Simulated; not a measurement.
# SiCl (doublet): wave-function methods side by side at distance Si1–Cl2 = 2.287 Å, cc-pVTZ

Aim: climb from Hartree-Fock through coupled cluster and multireference methods for SiCl (doublet) at one geometry and basis, and see what each rung misses.

Method: cc-pVTZ, core rule «outside noble gas», up to 10 orbitals frozen; program: unnamed code, Gaussian basis.

The runs, in order: UHF; CCSD(T) on ROHF; CCSD(T) on UHF; BCCD(T) on ROHF; CISD as a restricted active space (open shells left free, so some higher excitations enter); CCSDT(Q) on ROHF; CCSDT(Q) on UHF; CASSCF and MRCISD+Q, 3 electrons in 3 orbitals; CASSCF and NEVPT2, 3 electrons in 3 orbitals; CASSCF and MRCISD+Q, 11 electrons in 8 orbitals; CASSCF and NEVPT4(SD), 11 electrons in 8 orbitals; CASSCF and NEVPT2, 11 electrons in 8 orbitals.

3 further runs of the same task are left out: 3 for a known fault of the program. Runs told in other sessions of the task aren't counted.

### Step 1. What is computed

The geometry derives from a PBE0/def2-TZVP stationary point (not a proven minimum). One bond is set to the value named and the two fragments are kept rigid.

2 atoms, charge 0, spin multiplicity 2.

Atoms are counted from 1 here; the program's logs count them from 0.

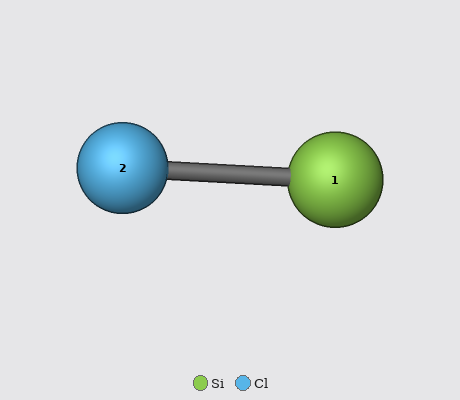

The structure; silicon green, chlorine blue; atoms are numbered from 1 in the order of the file.

As a file:

```
Si    0.0000    0.0000    0.0000
Cl    0.0000    0.0000    2.2870
```

In the tables R marks a restricted open-shell determinant and U an unrestricted one; 'pair' is the active space of 3 electrons in 3 orbitals; 'valence' is the active space of 11 electrons in 8 orbitals; energies count from the table's Hartree-Fock row.

### Step 2. UHF

Contents of in.yaml:

```yaml
crystal:
  periodic: [false, false, false]
  atoms:
    - {symbol: Si, position_ang: [0.000000, 0.000000, 0.000000]}
    - {symbol: Cl, position_ang: [0.000000, 0.000000, 2.287000]}
basis:
  gaussian: {orbitals: cc-pVTZ}
magnetization: {spin_polarized: true, initial_magnetization: 1}
hamiltonian: {xc: hf}
output: {orbitals: {seedname: orbitals}}
```

On the command line:

```console
$ dft run in.yaml --threads 1 --pin off --events-out ev --progress --plain --max-ram 4096MiB --backend cpu
```

Output:

```text
Functional definition: HF
  name "HF"
  cite "Fock, Z. Phys. 61, 126 (1930) doi:10.1007/BF01340294"
  parent pbe
  exchange = exact_x
  correlation = 0
409 factors; integrals over basis functions are off by at most 8.8e-4 eV
mean field evaluation 1: about -20365.1103 eV, gradient 1.0e1 eV
mean field evaluation 2: about -20365.1884 eV, gradient 1.0e1 eV
mean field evaluation 4: about -20366.1614 eV, gradient 1.4e0 eV
mean field evaluation 8: about -20366.2096 eV, gradient 8.4e-2 eV
mean field evaluation 16: about -20365.4443 eV, gradient 6.4e0 eV
mean field evaluation 32: about -20361.2177 eV, gradient 9.9e0 eV
mean field -20366.21004571 eV, -748.4444144668 hartree, gradient 1.7e-5 eV, S^2 0.773425; 0 other end points of the search recorded, 0 dependent functions left out
reference -20366.21004571 eV, -748.4444144668 hartree; 16, 15 occupied and 52, 53 virtual orbitals, 409 factors
Total energy: -20366.21004571 eV, -748.4444144668 hartree
```

Run time: 0.82 s. Hardware: 1 thread of AMD EPYC 7R13, shared host; peak memory 0.25 GiB.

From the report: ⟨S²⟩ of the determinant 0.773 (pure doublet: 0.75).

### Step 3. CCSD(T) on ROHF

Contents of in.yaml:

```yaml
crystal:
  periodic: [false, false, false]
  atoms:
    - {symbol: Si, position_ang: [0.000000, 0.000000, 0.000000]}
    - {symbol: Cl, position_ang: [0.000000, 0.000000, 2.287000]}
basis:
  gaussian: {orbitals: cc-pVTZ}
magnetization: {spin_polarized: false, initial_magnetization: 1}
correlation: {method: ccsd_t, electrons: outside_noble_gas}
output: {forces: true}
```

The command is unchanged.

Output, cut to the lines that bear on the results:

```text
Functional definition: HF
  name "HF"
  cite "Fock, Z. Phys. 61, 126 (1930) doi:10.1007/BF01340294"
  parent pbe
[...]
409 factors; integrals over basis functions are off by at most 8.8e-4 eV
[...]
mean field -20366.06992069 eV, -748.4392649675 hartree, gradient 2.6e-6 eV, S^2 0.750000; 3 other end points of the search recorded, 0 dependent functions left out
[...]
determinant -20366.06992069 eV, -748.4392649675 hartree, with singles and doubles -20374.10474426 eV, -748.7345392872 hartree
determinant -20363.02969730 eV, -748.3275388184 hartree, with singles and doubles -20371.33883308 eV, -748.6328939263 hartree
10 core orbitals not correlated: weight in the atoms' cores, before any rotation towards them, 1.000 or more for the frozen orbitals, at most 0.000 for the correlated occupied ones
reference -20366.06992069 eV, -748.4392649675 hartree; 6, 5 occupied and 52, 53 virtual orbitals, 409 factors
second order -7.16132318 eV of doubles, -0.07356603 eV of singles
cycle   1  -8.03485603 eV  change   -3.2e-5 eV  update   7.4e-4
[...]
cycle   9  -8.03491348 eV  change    1.3e-7 eV  update   4.7e-7
perturbative correction -0.36699895 eV, -0.0134869627 hartree
[...]
Total energy: -20374.47183312 eV, -748.7480295543 hartree
Atom 0 at     0.000000     0.000000     0.000000 Å, force    -0.000000     0.000000     2.137290 eV/Å
Atom 1 at     0.000000     0.000000     2.287000 Å, force     0.000000    -0.000000    -2.137290 eV/Å
Dipole moment:    -0.000000    -0.000000    -0.444973 e Å
```

Run time: 10 s. Hardware: 1 thread of AMD EPYC 7R13, shared host; peak memory 0.29 GiB.

From the report: correlation -8.4019 eV; T1 0.021; largest double amplitude 0.06.

### Step 4. CCSD(T) on UHF

Changes to in.yaml since step 3:

```diff
@@ -7,3 +7,3 @@
   gaussian: {orbitals: cc-pVTZ}
-magnetization: {spin_polarized: false, initial_magnetization: 1}
+magnetization: {spin_polarized: true, initial_magnetization: 1}
 correlation: {method: ccsd_t, electrons: outside_noble_gas}
```

Launched as before.

Output, cut to the lines that bear on the results:

```text
Functional definition: HF
  name "HF"
  cite "Fock, Z. Phys. 61, 126 (1930) doi:10.1007/BF01340294"
  parent pbe
[...]
409 factors; integrals over basis functions are off by at most 8.8e-4 eV
[...]
mean field -20366.21004571 eV, -748.4444144668 hartree, gradient 9.2e-6 eV, S^2 0.773425; 5 other end points of the search recorded, 0 dependent functions left out
determinant -20366.21004571 eV, -748.4444144668 hartree, with singles and doubles -20374.10966003 eV, -748.7347199386 hartree
determinant -20363.13462876 eV, -748.3313949786 hartree, with singles and doubles -20371.34385232 eV, -748.6330783799 hartree
10 core orbitals not correlated: weight in the atoms' cores, before any rotation towards them, 1.000 or more for the frozen orbitals, at most 0.000 for the correlated occupied ones
reference -20366.21004571 eV, -748.4444144668 hartree; 6, 5 occupied and 52, 53 virtual orbitals, 409 factors
second order -7.06946566 eV of doubles, -0.00000000 eV of singles
cycle   1  -7.89985275 eV  change   -2.4e-4 eV  update   8.8e-4
[...]
cycle  10  -7.90005033 eV  change   -5.9e-8 eV  update   2.0e-7
perturbative correction -0.36131890 eV, -0.0132782247 hartree
[...]
Total energy: -20374.47141494 eV, -748.7480141863 hartree
Atom 0 at     0.000000     0.000000     0.000000 Å, force    -0.000000    -0.000000     2.137444 eV/Å
Atom 1 at     0.000000     0.000000     2.287000 Å, force    -0.000000     0.000000    -2.137444 eV/Å
Dipole moment:    -0.000000    -0.000000    -0.445337 e Å
```

Wall time 10 s (1 thread of AMD EPYC 7R13, shared host); peak memory 0.29 GiB.

From the report: ⟨S²⟩ of the determinant 0.773 (pure doublet: 0.75); correlation -8.2614 eV; T1 0.019; largest double amplitude 0.06.

### Step 5. BCCD(T) on ROHF

Contents of in.yaml:

```yaml
crystal:
  periodic: [false, false, false]
  atoms:
    - {symbol: Si, position_ang: [0.000000, 0.000000, 0.000000]}
    - {symbol: Cl, position_ang: [0.000000, 0.000000, 2.287000]}
basis:
  gaussian: {orbitals: cc-pVTZ}
magnetization: {spin_polarized: false, initial_magnetization: 1}
correlation: {method: bccd_t, electrons: outside_noble_gas}
```

The command is unchanged.

Output, cut to the lines that bear on the results:

```text
Functional definition: HF
  name "HF"
  cite "Fock, Z. Phys. 61, 126 (1930) doi:10.1007/BF01340294"
  parent pbe
[...]
409 factors; integrals over basis functions are off by at most 8.8e-4 eV
[...]
mean field -20366.06992069 eV, -748.4392649675 hartree, gradient 2.6e-6 eV, S^2 0.750000; 3 other end points of the search recorded, 0 dependent functions left out
[...]
determinant -20366.06992069 eV, -748.4392649675 hartree, with singles and doubles -20374.10474426 eV, -748.7345392872 hartree
determinant -20363.02969730 eV, -748.3275388184 hartree, with singles and doubles -20371.33883308 eV, -748.6328939263 hartree
10 core orbitals not correlated: weight in the atoms' cores, before any rotation towards them, 1.000 or more for the frozen orbitals, at most 0.000 for the correlated occupied ones
reference -20366.06992069 eV, -748.4392649675 hartree; 6, 5 occupied and 52, 53 virtual orbitals, 409 factors
second order -7.16132318 eV of doubles, -0.07356603 eV of singles
cycle   1  -8.02610374 eV  change    8.7e-3 eV  update   8.0e-3
[...]
cycle   8  -8.02507902 eV  change    4.0e-6 eV  update   1.1e-5
perturbative correction -0.37778350 eV, -0.0138832874 hartree
Total energy: -20374.47278321 eV, -748.7480644692 hartree
```

Wall time 4.3 s (1 thread of AMD EPYC 7R13, shared host); peak memory 0.25 GiB.

From the report: correlation -8.4029 eV; largest double amplitude 0.06.

### Step 6. CISD as a restricted active space (open shells left free, so some higher excitations enter)

Changes to in.yaml since step 5:

```diff
@@ -8,2 +8,2 @@
 magnetization: {spin_polarized: false, initial_magnetization: 1}
-correlation: {method: bccd_t, electrons: outside_noble_gas}
+correlation: {active_space: {ras: {orbitals: [5, 1, 52], electrons: 11, max_holes: 2, max_particles: 2}, fixed_orbitals: true}}
```

Same command.

Output:

```text
Functional definition: HF
  name "HF"
  cite "Fock, Z. Phys. 61, 126 (1930) doi:10.1007/BF01340294"
  parent pbe
  exchange = exact_x
  correlation = 0
409 factors; integrals over basis functions are off by at most 8.8e-4 eV
mean field evaluation 1: about -20365.0795 eV, gradient 1.4e1 eV
mean field evaluation 2: about -20365.1559 eV, gradient 1.4e1 eV
mean field evaluation 4: about -20366.0488 eV, gradient 1.2e0 eV
mean field evaluation 8: about -20366.0697 eV, gradient 9.2e-2 eV
mean field evaluation 16: about -20365.7155 eV, gradient 5.3e0 eV
mean field evaluation 32: about -20366.0699 eV, gradient 2.6e-6 eV
mean field -20366.06992069 eV, -748.4392649675 hartree, gradient 2.6e-6 eV, S^2 0.750000; 2 other end points of the search recorded, 0 dependent functions left out
reference -20366.06992069 eV, -748.4392649675 hartree; 16, 15 occupied and 52, 53 virtual orbitals, 409 factors
state -20373.39875694 eV, -748.7085947319 hartree
Total energy: -20373.39875694 eV, -748.7085947319 hartree
```

Wall time 6 s (1 thread of AMD EPYC 7R13, shared host); peak memory 0.25 GiB.

From the report: 46,106 determinants.

### Step 7. CCSDT(Q) on ROHF

Changes to in.yaml since step 6:

```diff
@@ -8,2 +8,2 @@
 magnetization: {spin_polarized: false, initial_magnetization: 1}
-correlation: {active_space: {ras: {orbitals: [5, 1, 52], electrons: 11, max_holes: 2, max_particles: 2}, fixed_orbitals: true}}
+correlation: {method: ccsdt_q, electrons: outside_noble_gas}
```

On the command line:

```console
$ dft run in.yaml --threads 2 --pin off --events-out ev --progress --plain --max-ram 24576MiB --backend cuda --devices 0, --max-vram 18GiB
```

Output, cut to the lines that bear on the results:

```text
Functional definition: HF
  name "HF"
  cite "Fock, Z. Phys. 61, 126 (1930) doi:10.1007/BF01340294"
  parent pbe
[...]
766 factors; integrals over basis functions are off by at most 1.6e-7 eV
[...]
mean field -20366.06994226 eV, -748.4392657599 hartree, gradient 2.6e-6 eV, S^2 0.750000; 3 other end points of the search recorded, 0 dependent functions left out
[...]
determinant -20366.06994226 eV, -748.4392657599 hartree, with singles and doubles -20374.10476117 eV, -748.7345399088 hartree
determinant -20363.02972573 eV, -748.3275398631 hartree, with singles and doubles -20371.33885084 eV, -748.6328945789 hartree
10 core orbitals not correlated: weight in the atoms' cores, before any rotation towards them, 1.000 or more for the frozen orbitals, at most 0.000 for the correlated occupied ones
reference -20366.06994226 eV, -748.4392657599 hartree; 6, 5 occupied and 52, 53 virtual orbitals, 766 factors
second order -7.16134279 eV of doubles, -0.07356588 eV of singles
cycle   1  -7.75786263 eV  change   -5.2e-1 eV  update   9.3e-2
[...]
cycle  20  -8.43357453 eV  change   -5.1e-7 eV  update   2.8e-7
perturbative correction -0.01908501 eV, -0.0007013611 hartree
Total energy: -20374.52260180 eV, -748.7498952686 hartree
```

It took 19 s on 1 × H100 (card shared with other runs) with 2 threads of AMD EPYC 7R13, shared host; peak host memory 0.86 GiB.

From the report: correlation -8.4527 eV; T1 0.023; largest double amplitude 0.07.

### Step 8. CCSDT(Q) on UHF

Changes to in.yaml since step 7:

```diff
@@ -7,3 +7,3 @@
   gaussian: {orbitals: cc-pVTZ}
-magnetization: {spin_polarized: false, initial_magnetization: 1}
+magnetization: {spin_polarized: true, initial_magnetization: 1}
 correlation: {method: ccsdt_q, electrons: outside_noble_gas}
```

Launched as before.

Output, cut to the lines that bear on the results:

```text
Functional definition: HF
  name "HF"
  cite "Fock, Z. Phys. 61, 126 (1930) doi:10.1007/BF01340294"
  parent pbe
[...]
766 factors; integrals over basis functions are off by at most 1.6e-7 eV
[...]
mean field -20366.21006727 eV, -748.4444152594 hartree, gradient 9.4e-6 eV, S^2 0.773425; 5 other end points of the search recorded, 0 dependent functions left out
determinant -20366.21006727 eV, -748.4444152594 hartree, with singles and doubles -20374.10967719 eV, -748.7347205692 hartree
determinant -20363.13465664 eV, -748.3313960031 hartree, with singles and doubles -20371.34386995 eV, -748.6330790279 hartree
10 core orbitals not correlated: weight in the atoms' cores, before any rotation towards them, 1.000 or more for the frozen orbitals, at most 0.000 for the correlated occupied ones
reference -20366.21006727 eV, -748.4444152594 hartree; 6, 5 occupied and 52, 53 virtual orbitals, 766 factors
second order -7.06948442 eV of doubles, -0.00000000 eV of singles
cycle   1  -7.59474268 eV  change   -5.3e-1 eV  update   9.4e-2
[...]
cycle  20  -8.29425386 eV  change   -6.3e-7 eV  update   3.0e-7
perturbative correction -0.02187813 eV, -0.0008040064 hartree
Total energy: -20374.52619927 eV, -748.7500274731 hartree
```

Wall time 15 s (1 × H100 (card shared with other runs) with 2 threads of AMD EPYC 7R13, shared host); peak host memory 0.86 GiB.

From the report: ⟨S²⟩ of the determinant 0.773 (pure doublet: 0.75); correlation -8.3161 eV; T1 0.022; largest double amplitude 0.07.

### Step 9. CASSCF and MRCISD+Q, 3 electrons in 3 orbitals

Contents of in.yaml:

```yaml
crystal:
  periodic: [false, false, false]
  atoms:
    - {symbol: Si, position_ang: [0.000000, 0.000000, 0.000000]}
    - {symbol: Cl, position_ang: [0.000000, 0.000000, 2.287000]}
basis:
  gaussian: {orbitals: cc-pVTZ}
magnetization: {spin_polarized: false, initial_magnetization: 1}
correlation: {method: fic_mrcisd_q, electrons: outside_noble_gas, active_space: {window: {electrons: 3, orbitals: 3}}}
```

Launched as before.

Output, cut to the lines that bear on the results:

```text
Functional definition: HF
  name "HF"
  cite "Fock, Z. Phys. 61, 126 (1930) doi:10.1007/BF01340294"
  parent pbe
[...]
409 factors; integrals over basis functions are off by at most 8.8e-4 eV
[...]
mean field -20366.06992069 eV, -748.4392649675 hartree, gradient 2.6e-6 eV, S^2 0.750000; 2 other end points of the search recorded, 0 dependent functions left out
reference -20366.06992069 eV, -748.4392649675 hartree; 16, 15 occupied and 52, 53 virtual orbitals, 409 factors
state -20366.52764870 eV, -748.4560861616 hartree
contracted CI cycle   1: correlation 0.00000000 eV, 0.0000000000 hartree, residual 2.36e1 eV
contracted CI cycle   2: correlation -6.75742344 eV, -0.2483307312 hartree, residual 3.42e0 eV
contracted CI cycle   3: correlation -6.94071638 eV, -0.2550666224 hartree, residual 9.01e-1 eV
contracted CI cycle   4: correlation -6.95589667 eV, -0.2556244879 hartree, residual 3.38e-1 eV
[...]
contracted CI cycle   3: correlation -7.07247138 eV, -0.2599085294 hartree, residual 1.03e0 eV
contracted CI cycle   4: correlation -7.09153082 eV, -0.2606089509 hartree, residual 3.59e-1 eV
contracted CI cycle   5: correlation -7.09386129 eV, -0.2606945941 hartree, residual 1.15e-1 eV
contracted CI cycle   6: correlation -7.09408940 eV, -0.2607029767 hartree, residual 3.83e-2 eV
contracted CI cycle   7: correlation -7.09411359 eV, -0.2607038657 hartree, residual 1.16e-2 eV
contracted CI cycle   8: correlation -7.09411578 eV, -0.2607039462 hartree, residual 3.77e-3 eV
contracted CI cycle   9: correlation -7.09411600 eV, -0.2607039545 hartree, residual 1.25e-3 eV
state -20366.37464833 eV, -748.4504635016 hartree; corrected -20374.33472339 eV, -748.7429908646 hartree
state -20366.37464833 eV, -748.4504635016 hartree; corrected -20374.33472339 eV, -748.7429908646 hartree
WARN: the results are in doubt because another end's mean lies 0.153 eV lower, and its corrected mean 0.053 eV higher
Total energy: -20374.33472339 eV, -748.7429908646 hartree
In doubt: another end's mean lies 0.153 eV lower, and its corrected mean 0.053 eV higher
```

It took 12 s on 1 × H100 (card shared with other runs) with 2 threads of AMD EPYC 7R13, shared host; peak host memory 0.81 GiB.

From the report: 5 determinants; active occupations 1.98, 1.00, 0.02. The program marks this result as in doubt; its last lines say why.

### Step 10. CASSCF and NEVPT2, 3 electrons in 3 orbitals

Changes to in.yaml since step 9:

```diff
@@ -8,2 +8,2 @@
 magnetization: {spin_polarized: false, initial_magnetization: 1}
-correlation: {method: fic_mrcisd_q, electrons: outside_noble_gas, active_space: {window: {electrons: 3, orbitals: 3}}}
+correlation: {method: sc_nevpt2, electrons: outside_noble_gas, active_space: {window: {electrons: 3, orbitals: 3}}}
```

On the command line:

```console
$ dft run in.yaml --threads 1 --pin off --events-out ev --progress --plain --max-ram 4096MiB --backend cpu
```

Output, cut to the lines that bear on the results:

```text
Functional definition: HF
  name "HF"
  cite "Fock, Z. Phys. 61, 126 (1930) doi:10.1007/BF01340294"
  parent pbe
[...]
409 factors; integrals over basis functions are off by at most 8.8e-4 eV
[...]
mean field -20366.06992069 eV, -748.4392649675 hartree, gradient 2.6e-6 eV, S^2 0.750000; 2 other end points of the search recorded, 0 dependent functions left out
reference -20366.06992069 eV, -748.4392649675 hartree; 16, 15 occupied and 52, 53 virtual orbitals, 409 factors
state -20366.52764870 eV, -748.4560861616 hartree
state -20366.52764870 eV, -748.4560861616 hartree; corrected -20373.24620932 eV, -748.7029887103 hartree
state -20366.37464833 eV, -748.4504635016 hartree
state -20366.37464833 eV, -748.4504635016 hartree; corrected -20373.29374947 eV, -748.7047357787 hartree
state -20366.37464833 eV, -748.4504635016 hartree; corrected -20373.29374947 eV, -748.7047357787 hartree
WARN: the results are in doubt because another end's mean lies 0.153 eV lower, and its corrected mean 0.048 eV higher
Total energy: -20373.29374947 eV, -748.7047357787 hartree
In doubt: another end's mean lies 0.153 eV lower, and its corrected mean 0.048 eV higher
```

It took 6.5 s on 1 thread of AMD EPYC 7R13, shared host; peak memory 0.25 GiB.

From the report: 5 determinants; active occupations 1.98, 1.00, 0.02. Mind the lines of doubt at the end of the log.

### Step 11. CASSCF and MRCISD+Q, 11 electrons in 8 orbitals

Contents of in.yaml:

```yaml
crystal:
  periodic: [false, false, false]
  atoms:
    - {symbol: Si, position_ang: [0.000000, 0.000000, 0.000000]}
    - {symbol: Cl, position_ang: [0.000000, 0.000000, 2.287000]}
basis:
  gaussian: {orbitals: cc-pVTZ}
magnetization: {spin_polarized: false, initial_magnetization: 1}
correlation: {method: fic_mrcisd_q, electrons: outside_noble_gas, active_space: {window: {electrons: 11, orbitals: 8}, shells: [{species: Cl, l: s, shell: 3}, {species: Cl, l: p, shell: 3}, {species: Si, l: s, shell: 3}, {species: Si, l: p, shell: 3}]}}
```

On the command line:

```console
$ dft run in.yaml --threads 2 --pin off --events-out ev --progress --plain --max-ram 24576MiB --backend cuda --devices 0, --max-vram 18GiB
```

Output, cut to the lines that bear on the results:

```text
Functional definition: HF
  name "HF"
  cite "Fock, Z. Phys. 61, 126 (1930) doi:10.1007/BF01340294"
  parent pbe
[...]
766 factors; integrals over basis functions are off by at most 1.6e-7 eV
[...]
mean field -20366.06994226 eV, -748.4392657599 hartree, gradient 2.6e-6 eV, S^2 0.750000; 2 other end points of the search recorded, 0 dependent functions left out
reference -20366.06994226 eV, -748.4392657599 hartree; 16, 15 occupied and 52, 53 virtual orbitals, 766 factors
state -20366.99666705 eV, -748.4733222679 hartree
contracted CI cycle   1: correlation 0.00000000 eV, 0.0000000000 hartree, residual 2.31e1 eV
contracted CI cycle   2: correlation -6.40079999 eV, -0.2352250611 hartree, residual 4.31e0 eV
contracted CI cycle   3: correlation -6.65419555 eV, -0.2445371759 hartree, residual 9.68e-1 eV
contracted CI cycle   4: correlation -6.66697657 eV, -0.2450068701 hartree, residual 2.41e-1 eV
contracted CI cycle   5: correlation -6.66776601 eV, -0.2450358812 hartree, residual 6.06e-2 eV
contracted CI cycle   6: correlation -6.66781249 eV, -0.2450375893 hartree, residual 1.35e-2 eV
contracted CI cycle   7: correlation -6.66781484 eV, -0.2450376757 hartree, residual 3.24e-3 eV
contracted CI cycle   8: correlation -6.66781498 eV, -0.2450376808 hartree, residual 8.28e-4 eV
state -20366.99666705 eV, -748.4733222679 hartree; corrected -20374.37425210 eV, -748.7444435178 hartree
Total energy: -20374.37425210 eV, -748.7444435178 hartree
Checks for a lower state left out: starts, orbital_swaps
```

Wall time 6.5 s (1 × H100 (card shared with other runs) with 2 threads of AMD EPYC 7R13, shared host); peak host memory 0.82 GiB.

From the report: 392 determinants; active occupations 2.00, 2.00, 1.99, 1.98, 1.94, 1.00, 0.06, 0.03.

[end of part 1 of 2]
